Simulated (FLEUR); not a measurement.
# CeCoSi: cost and accuracy of all numerical settings together, part 4 of 5

Two starts of CeCoSi are run at each rung of all numerical settings together. Which rung is enough?

FLEUR MaX-R8.1; PBE with U = 6 eV on Ce f; all-electron FLAPW, Dirac cores, scalar-relativistic bands.

So far, largest spin moment in the muffin-tin sphere (μB): step 2 (rung 1 (Kmax 2.86 1/bohr, mesh 4×4×2), start ferro ++++) 1.02; step 3 (rung 1 (Kmax 2.86 1/bohr, mesh 4×4×2), start antiferro +-+-) 1.00; step 4 (rung 2 (Kmax 3.52 1/bohr, mesh 4×4×4), start ferro ++++) 1.00; step 5 (rung 2 (Kmax 3.52 1/bohr, mesh 4×4×4), start antiferro +-+-) 1.00; step 6 (rung 3 (Kmax 4.4 1/bohr, mesh 8×8×4), start ferro ++++) 0.998.

### Step 7. Rung 3 (Kmax 4.4 1/bohr, mesh 8×8×4), start antiferro +-+-

The seed on Co dies away in this run, so the pattern is judged on the other seeded atoms.

inp.xml reads:

```
<?xml version="1.0" encoding="UTF-8" standalone="no"?>
<fleurInput fleurInputVersion="0.39">
   <comment>
      CeCoSi
   </comment>
   <calculationSetup>
      <cutoffs Kmax="4.4" Gmax="13.2" GmaxXC="13.2" numbands="0"/>
      <scfLoop itmax="130" minDistance="0.0001" maxIterBroyd="15" imix="Anderson" alpha="0.05" precondParam="0.0" spinf="2.0" sdNocoIR="T"/>
      <coreElectrons ctail="T" frcor="F" kcrel="0" coretail_lmax="0"/>
      <xcFunctional name="pbe" relativisticCorrections="F"/>
      <magnetism jspins="2"/>
      <soc l_soc="F" theta="0.0" phi="0.0" spav="F"/>
      <expertModes spex="0" secvar="F"/>
      <geometryOptimization l_f="F" forcealpha="1.0" forcemix="BFGS" epsdisp="0.00001" epsforce="0.00001"/>
      <ldaU l_linMix="F" mixParam="0.05" spinf="1.0"/>
   </calculationSetup>
   <cell>
      <bzIntegration valenceElectrons="66.0" mode="hist" fermiSmearingEnergy="0.00293995">
         <kPointListSelection listName="default-1"/>
         <xi:include xmlns:xi="http://www.w3.org/2001/XInclude" href="kpts.xml"> </xi:include>
      </bzIntegration>
      <xi:include xmlns:xi="http://www.w3.org/2001/XInclude" href="sym.xml"> </xi:include>
      <bulkLattice scale="1.0">
         <bravaisMatrix>
            <row-1>    7.6048860703542154     0.0000000000000000     0.0000000000000000</row-1>
            <row-2>    0.0000000000000000     7.6048860703542154     0.0000000000000000</row-2>
            <row-3>    0.0000000000000000     0.0000000000000000    12.9322113441523481</row-3>
         </bravaisMatrix>
      </bulkLattice>
   </cell>
   <atomSpecies>
      <species name="Cerium (Ce1.000" element="Ce" atomicNumber="58">
         <mtSphere radius="2.8" gridPoints="925" logIncrement="0.014"/>
         <atomicCutoffs lmax="8" lnonsphr="6"/>
         <electronConfig flipSpins="F">
            <coreConfig>(1s1/2) (2s1/2) (2p1/2) (2p3/2) (3s1/2) (3p1/2) (3p3/2) (4s1/2) (3d3/2) (3d5/2) (4p1/2) (4p3/2) (4d3/2) (4d5/2)</coreConfig>
            <valenceConfig>(5s1/2) (5p1/2) (5p3/2) (6s1/2) (5d3/2) (5d5/2) (4f5/2) (4f7/2)</valenceConfig>
            <stateOccupation state="(5d3/2)" spinUp="0.2" spinDown="0.2"/>
            <stateOccupation state="(5d5/2)" spinUp="0.3" spinDown="0.3"/>
            <stateOccupation state="(4f5/2)" spinUp="0.4285714285714" spinDown="0.0"/>
            <stateOccupation state="(4f7/2)" spinUp="0.5714285714286" spinDown="0.0"/>
         </electronConfig>
         <energyParameters s="6" p="6" d="5" f="4"/>
         <ldaU l="3" U="6.0" J="0.0" l_amf="F"/>
         <lo type="SCLO" l="0" n="5" eDeriv="0"/>
         <lo type="SCLO" l="1" n="5" eDeriv="0"/>
      </species>
      <species name="Cerium (Ce-1.000" element="Ce" atomicNumber="58">
         <mtSphere radius="2.8" gridPoints="925" logIncrement="0.014"/>
         <atomicCutoffs lmax="8" lnonsphr="6"/>
         <electronConfig flipSpins="F">
            <coreConfig>(1s1/2) (2s1/2) (2p1/2) (2p3/2) (3s1/2) (3p1/2) (3p3/2) (4s1/2) (3d3/2) (3d5/2) (4p1/2) (4p3/2) (4d3/2) (4d5/2)</coreConfig>
            <valenceConfig>(5s1/2) (5p1/2) (5p3/2) (6s1/2) (5d3/2) (5d5/2) (4f5/2) (4f7/2)</valenceConfig>
            <stateOccupation state="(5d3/2)" spinUp="0.2" spinDown="0.2"/>
            <stateOccupation state="(5d5/2)" spinUp="0.3" spinDown="0.3"/>
            <stateOccupation state="(4f5/2)" spinUp="0.0" spinDown="0.4285714285714"/>
            <stateOccupation state="(4f7/2)" spinUp="0.0" spinDown="0.5714285714286"/>
         </electronConfig>
         <energyParameters s="6" p="6" d="5" f="4"/>
         <ldaU l="3" U="6.0" J="0.0" l_amf="F"/>
         <lo type="SCLO" l="0" n="5" eDeriv="0"/>
         <lo type="SCLO" l="1" n="5" eDeriv="0"/>
      </species>
      <species name="Cobalt (Co2.001" element="Co" atomicNumber="27">
         <mtSphere radius="2.59" gridPoints="857" logIncrement="0.014"/>
         <atomicCutoffs lmax="8" lnonsphr="6"/>
         <electronConfig flipSpins="F">
            <coreConfig>(1s1/2) (2s1/2) (2p1/2) (2p3/2)</coreConfig>
            <valenceConfig>(3s1/2) (3p1/2) (3p3/2) (4s1/2) (3d3/2) (3d5/2)</valenceConfig>
            <stateOccupation state="(3d3/2)" spinUp="1.5005" spinDown="1.2995"/>
            <stateOccupation state="(3d5/2)" spinUp="3.0" spinDown="1.2"/>
         </electronConfig>
         <energyParameters s="4" p="4" d="3" f="4"/>
         <lo type="SCLO" l="0" n="3" eDeriv="0"/>
         <lo type="SCLO" l="1" n="3" eDeriv="0"/>
      </species>
      <species name="Cobalt (Co-2.001" element="Co" atomicNumber="27">
         <mtSphere radius="2.59" gridPoints="857" logIncrement="0.014"/>
         <atomicCutoffs lmax="8" lnonsphr="6"/>
         <electronConfig flipSpins="F">
            <coreConfig>(1s1/2) (2s1/2) (2p1/2) (2p3/2)</coreConfig>
            <valenceConfig>(3s1/2) (3p1/2) (3p3/2) (4s1/2) (3d3/2) (3d5/2)</valenceConfig>
            <stateOccupation state="(3d3/2)" spinUp="1.2995" spinDown="1.5005"/>
            <stateOccupation state="(3d5/2)" spinUp="1.2" spinDown="3.0"/>
         </electronConfig>
         <energyParameters s="4" p="4" d="3" f="4"/>
         <lo type="SCLO" l="0" n="3" eDeriv="0"/>
         <lo type="SCLO" l="1" n="3" eDeriv="0"/>
      </species>
      <species name="Silicon (Si)" element="Si" atomicNumber="14">
         <mtSphere radius="1.69" gridPoints="559" logIncrement="0.02"/>
         <atomicCutoffs lmax="8" lnonsphr="6"/>
         <electronConfig flipSpins="F">
            <coreConfig>(1s1/2) (2s1/2) (2p1/2) (2p3/2)</coreConfig>
            <valenceConfig>(3s1/2) (3p1/2) (3p3/2)</valenceConfig>
            <stateOccupation state="(3p1/2)" spinUp="0.333333" spinDown="0.333333"/>
            <stateOccupation state="(3p3/2)" spinUp="0.666667" spinDown="0.666667"/>
         </electronConfig>
         <energyParameters s="3" p="3" d="3" f="4"/>
      </species>
   </atomSpecies>
   <atomGroups>
      <atomGroup species="Cerium (Ce1.000">
         <relPos label="                   1">.0000000000 1.000/2.000 .3167680400</relPos>
         <force calculate="T" relaxXYZ="TTT"/>
      </atomGroup>
      <atomGroup species="Cerium (Ce-1.000">
         <relPos label="                   2">1.000/2.000 .0000000000 -.3167680400</relPos>
         <force calculate="T" relaxXYZ="TTT"/>
      </atomGroup>
      <atomGroup species="Cobalt (Co2.001">
         <relPos label="                   3">.0000000000 .0000000000 .0000000000</relPos>
         <force calculate="T" relaxXYZ="TTT"/>
      </atomGroup>
      <atomGroup species="Cobalt (Co-2.001">
         <relPos label="                   4">1.000/2.000 1.000/2.000 .0000000000</relPos>
         <force calculate="T" relaxXYZ="TTT"/>
      </atomGroup>
      <atomGroup species="Silicon (Si)">
         <relPos label="                   5">.0000000000 1.000/2.000 -.1693653100</relPos>
         <force calculate="T" relaxXYZ="TTT"/>
      </atomGroup>
      <atomGroup species="Silicon (Si)">
         <relPos label="                   6">1.000/2.000 .0000000000 .1693653100</relPos>
         <force calculate="T" relaxXYZ="TTT"/>
      </atomGroup>
   </atomGroups>
   <output dos="F" band="F" slice="F">
      <bandDOS minEnergy="-.5*Htr" maxEnergy="0.5*Htr" sigma="0.015" storeEVData="T"/>
      <plotting iplot="0" polar="F">
         <plot TwoD="T" vec1="  1.0  0.0  0.0" vec2="  0.0  1.0  0.0" vec3="  0.0  0.0  1.0" zero="  0.0  0.0  0.0" file="plot"/>
      </plotting>
      <moessbauerParams electricFieldGradient="F" isomerShift="F" coreHyperfine="F" valenceHyperfine="F"/>
   </output>
</fleurInput>
```

crystal.txt reads:

```
CeCoSi
&input film=F cartesian=F /
4.02433240000  0.00000000000  0.00000000000
0.00000000000  4.02433240000  0.00000000000
0.00000000000  0.00000000000  6.84343153000
1.8897261246
1.0 1.0 1.0

6
58 0.00000000000  0.50000000000  0.31676804000 : 1.000
58 0.50000000000  0.00000000000  0.68323196000 : -1.000
27 0.00000000000  0.00000000000  0.00000000000 : 2.001
27 0.50000000000  0.50000000000  0.00000000000 : -2.001
14 0.00000000000  0.50000000000  0.83063469000
14 0.50000000000  0.00000000000  0.16936531000

&kpt div1=8 div2=8 div3=4 gamma=T /
```

Run with:

```bash
$ OMP_NUM_THREADS=1 inpgen -f crystal.txt > inpgen.log  # inp.xml is then edited as shown
$ OMP_NUM_THREADS=1 mpirun -n 8 fleur_MPI > fleur.log
```

Log:

```text
[banner, memory and clock lines left out]
Welcome to FLEUR        (www.flapw.de)
      MaX-Release 8.1          (www.max-centre.eu)

 ========== k-point set info ==========
 Selected k-point list: default-1
 k-point list type: mesh
 0 x 0 x 0
 Number of k points: 80

 [... set-up left out ...]
 Iteration:     1   Distance:      28.80904057 me/bohr^3
 Iteration:     2   Distance:      24.19064073 me/bohr^3
 Iteration:     3   Distance:      21.78375497 me/bohr^3
 Iteration:     4   Distance:      19.59097784 me/bohr^3
 Iteration:     5   Distance:      11.67360226 me/bohr^3
[...]
<freeEnergy value="-21097.8538126368"/>
            <extrapolationTo0K value="-21097.8520661113"/>
         </totalEnergy>
         [... left out ...]
         <ldaUDensityMatrixConvergence>
            <distance spin="1" distance="0.000001"/>
            <distance spin="2" distance="0.000001"/>
         </ldaUDensityMatrixConvergence>
         <densityConvergence units="me/bohr^3">
            <chargeDensity spin="1" distance="0.0000575617"/>
            <chargeDensity spin="2" distance="0.0000568022"/>
            <overallChargeDensity distance="0.0000674357"/>
            <spinDensity distance="0.0000923695"/>
         </densityConvergence>
[... rest left out ...]
```

Run time: 19 min. Hardware: 8 MPI ranks of Arm Neoverse V2, shared host; peak memory 1.3 GiB; 2.5 h of CPU time.

Read from the output:

```
free energy                                                       : -574101.8491 eV
program's band gap on this mesh (in a metal only a level spacing) : 0 eV
magnetization                                                     : 0 μB
final state                                                       : antiferromagnetic
largest moment                                                    : 1.005 μB
```

This start lies +7.6 meV a seeded atom from the first, a change of +1.2 meV since rung 2; its largest moment is 1.00 μB.

### Step 8. Rung 4 (Kmax 5.06 1/bohr, mesh 10×10×6), start ferro ++++

The k list default-1 (kpts.xml, not shown) is a Γ-centred 10×10×6 mesh.

inp.xml reads:

```
<?xml version="1.0" encoding="UTF-8" standalone="no"?>
<fleurInput fleurInputVersion="0.39">
   <comment>
      CeCoSi
   </comment>
   <calculationSetup>
      <cutoffs Kmax="5.06" Gmax="15.2" GmaxXC="15.2" numbands="0"/>
      <scfLoop itmax="130" minDistance="0.0001" maxIterBroyd="15" imix="Anderson" alpha="0.05" precondParam="0.0" spinf="2.0" sdNocoIR="T"/>
      <coreElectrons ctail="T" frcor="F" kcrel="0" coretail_lmax="0"/>
      <xcFunctional name="pbe" relativisticCorrections="F"/>
      <magnetism jspins="2"/>
      <soc l_soc="F" theta="0.0" phi="0.0" spav="F"/>
      <expertModes spex="0" secvar="F"/>
      <geometryOptimization l_f="F" forcealpha="1.0" forcemix="BFGS" epsdisp="0.00001" epsforce="0.00001"/>
      <ldaU l_linMix="F" mixParam="0.05" spinf="1.0"/>
   </calculationSetup>
   <cell>
      <bzIntegration valenceElectrons="66.0" mode="hist" fermiSmearingEnergy="0.00293995">
         <kPointListSelection listName="default-1"/>
         <xi:include xmlns:xi="http://www.w3.org/2001/XInclude" href="kpts.xml"> </xi:include>
      </bzIntegration>
      <xi:include xmlns:xi="http://www.w3.org/2001/XInclude" href="sym.xml"> </xi:include>
      <bulkLattice scale="1.0">
         <bravaisMatrix>
            <row-1>    7.6048860703542154     0.0000000000000000     0.0000000000000000</row-1>
            <row-2>    0.0000000000000000     7.6048860703542154     0.0000000000000000</row-2>
            <row-3>    0.0000000000000000     0.0000000000000000    12.9322113441523481</row-3>
         </bravaisMatrix>
      </bulkLattice>
   </cell>
   <atomSpecies>
      <species name="Cerium (Ce1.000" element="Ce" atomicNumber="58">
         <mtSphere radius="2.8" gridPoints="925" logIncrement="0.014"/>
         <atomicCutoffs lmax="10" lnonsphr="8"/>
         <electronConfig flipSpins="F">
            <coreConfig>(1s1/2) (2s1/2) (2p1/2) (2p3/2) (3s1/2) (3p1/2) (3p3/2) (4s1/2) (3d3/2) (3d5/2) (4p1/2) (4p3/2) (4d3/2) (4d5/2)</coreConfig>
            <valenceConfig>(5s1/2) (5p1/2) (5p3/2) (6s1/2) (5d3/2) (5d5/2) (4f5/2) (4f7/2)</valenceConfig>
            <stateOccupation state="(5d3/2)" spinUp="0.2" spinDown="0.2"/>
            <stateOccupation state="(5d5/2)" spinUp="0.3" spinDown="0.3"/>
            <stateOccupation state="(4f5/2)" spinUp="0.4285714285714" spinDown="0.0"/>
            <stateOccupation state="(4f7/2)" spinUp="0.5714285714286" spinDown="0.0"/>
         </electronConfig>
         <energyParameters s="6" p="6" d="5" f="4"/>
         <ldaU l="3" U="6.0" J="0.0" l_amf="F"/>
         <lo type="SCLO" l="0" n="5" eDeriv="0"/>
         <lo type="SCLO" l="1" n="5" eDeriv="0"/>
      </species>
      <species name="Cobalt (Co2.001" element="Co" atomicNumber="27">
         <mtSphere radius="2.59" gridPoints="857" logIncrement="0.014"/>
         <atomicCutoffs lmax="10" lnonsphr="8"/>
         <electronConfig flipSpins="F">
            <coreConfig>(1s1/2) (2s1/2) (2p1/2) (2p3/2)</coreConfig>
            <valenceConfig>(3s1/2) (3p1/2) (3p3/2) (4s1/2) (3d3/2) (3d5/2)</valenceConfig>
            <stateOccupation state="(3d3/2)" spinUp="1.5005" spinDown="1.2995"/>
            <stateOccupation state="(3d5/2)" spinUp="3.0" spinDown="1.2"/>
         </electronConfig>
         <energyParameters s="4" p="4" d="3" f="4"/>
         <lo type="SCLO" l="0" n="3" eDeriv="0"/>
         <lo type="SCLO" l="1" n="3" eDeriv="0"/>
      </species>
      <species name="Silicon (Si)" element="Si" atomicNumber="14">
         <mtSphere radius="1.69" gridPoints="559" logIncrement="0.02"/>
         <atomicCutoffs lmax="10" lnonsphr="8"/>
         <electronConfig flipSpins="F">
            <coreConfig>(1s1/2) (2s1/2) (2p1/2) (2p3/2)</coreConfig>
            <valenceConfig>(3s1/2) (3p1/2) (3p3/2)</valenceConfig>
            <stateOccupation state="(3p1/2)" spinUp="0.333333" spinDown="0.333333"/>
            <stateOccupation state="(3p3/2)" spinUp="0.666667" spinDown="0.666667"/>
         </electronConfig>
         <energyParameters s="3" p="3" d="3" f="4"/>
      </species>
   </atomSpecies>
   <atomGroups>
      <atomGroup species="Cerium (Ce1.000">
         <relPos label="                   1">-1.000/4.000 1.000/4.000 .3167680400</relPos>
         <relPos label="                   2">1.000/4.000 -1.000/4.000 -.3167680400</relPos>
         <force calculate="T" relaxXYZ="TTT"/>
      </atomGroup>
      <atomGroup species="Cobalt (Co2.001">
         <relPos label="                   3">-1.000/4.000 -1.000/4.000 .0000000000</relPos>
         <relPos label="                   4">1.000/4.000 1.000/4.000 .0000000000</relPos>
         <force calculate="T" relaxXYZ="TTT"/>
      </atomGroup>
      <atomGroup species="Silicon (Si)">
         <relPos label="                   5">-1.000/4.000 1.000/4.000 -.1693653100</relPos>
         <relPos label="                   6">1.000/4.000 -1.000/4.000 .1693653100</relPos>
         <force calculate="T" relaxXYZ="TTT"/>
      </atomGroup>
   </atomGroups>
   <output dos="F" band="F" slice="F">
      <bandDOS minEnergy="-.5*Htr" maxEnergy="0.5*Htr" sigma="0.015" storeEVData="T"/>
      <plotting iplot="0" polar="F">
         <plot TwoD="T" vec1="  1.0  0.0  0.0" vec2="  0.0  1.0  0.0" vec3="  0.0  0.0  1.0" zero="  0.0  0.0  0.0" file="plot"/>
      </plotting>
      <moessbauerParams electricFieldGradient="F" isomerShift="F" coreHyperfine="F" valenceHyperfine="F"/>
   </output>
</fleurInput>
```

crystal.txt reads:

```
CeCoSi
&input film=F cartesian=F /
4.02433240000  0.00000000000  0.00000000000
0.00000000000  4.02433240000  0.00000000000
0.00000000000  0.00000000000  6.84343153000
1.8897261246
1.0 1.0 1.0

6
58 0.00000000000  0.50000000000  0.31676804000 : 1.000
58 0.50000000000  0.00000000000  0.68323196000 : 1.000
27 0.00000000000  0.00000000000  0.00000000000 : 2.001
27 0.50000000000  0.50000000000  0.00000000000 : 2.001
14 0.00000000000  0.50000000000  0.83063469000
14 0.50000000000  0.00000000000  0.16936531000

&kpt div1=10 div2=10 div3=6 gamma=T /
```

Log:

```text
[banner, memory and clock lines left out]
Welcome to FLEUR        (www.flapw.de)
      MaX-Release 8.1          (www.max-centre.eu)

 ========== k-point set info ==========
 Selected k-point list: default-1
 k-point list type: mesh
 0 x 0 x 0
 Number of k points: 88

 [... set-up left out ...]
 Iteration:     1   Distance:      28.57260955 me/bohr^3
 Iteration:     2   Distance:      23.45123459 me/bohr^3
 Iteration:     3   Distance:      21.90165480 me/bohr^3
 Iteration:     4   Distance:      17.67323389 me/bohr^3
 Iteration:     5   Distance:      16.87936561 me/bohr^3
[...]
[... left out ...]
            <freeEnergy value="-21097.8561240539"/>
            <extrapolationTo0K value="-21097.8549212836"/>
         </totalEnergy>
         [... left out ...]
         <ldaUDensityMatrixConvergence>
            <distance spin="1" distance="0.000006"/>
            <distance spin="2" distance="0.000003"/>
         </ldaUDensityMatrixConvergence>
         <densityConvergence units="me/bohr^3">
            <chargeDensity spin="1" distance="0.0017693410"/>
            <chargeDensity spin="2" distance="0.0012508865"/>
            <overallChargeDensity distance="0.0015812405"/>
            <spinDensity distance="0.0026249281"/>
         </densityConvergence>
      </iteration>
```

It took 17 min on 8 MPI ranks; peak memory 1.5 GiB.

The run was cut off at its time limit.

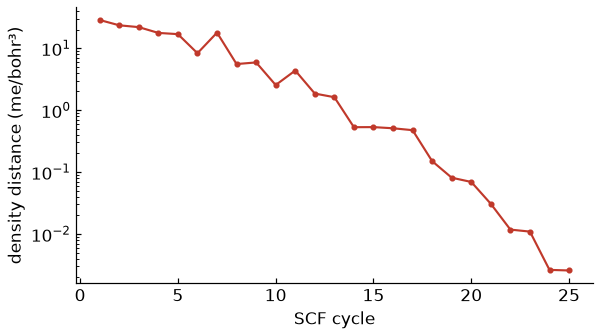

Distance of input and output densities by cycle.

After 25 cycles the density distance stands at 0.0026 me/bohr³, still falling.

[end of part 4 of 5]

[Logs and program files are shortened in this print: banners, set-up blocks, solver, clock and traceback lines can be left out without a mark of their own.]

[Logs are printed without paths, hosts, clocks, repeated set-up lines and the standing remarks that a program may print on its own settings, such as how far it seeks lower states.]

[Hosts, paths, dates, database ids (printed as entryN), source tags and the programs' standing remarks are cut or masked in the printed files.]

[Where a cell is said to come from a database of computed structures, the database is the Materials Project.]
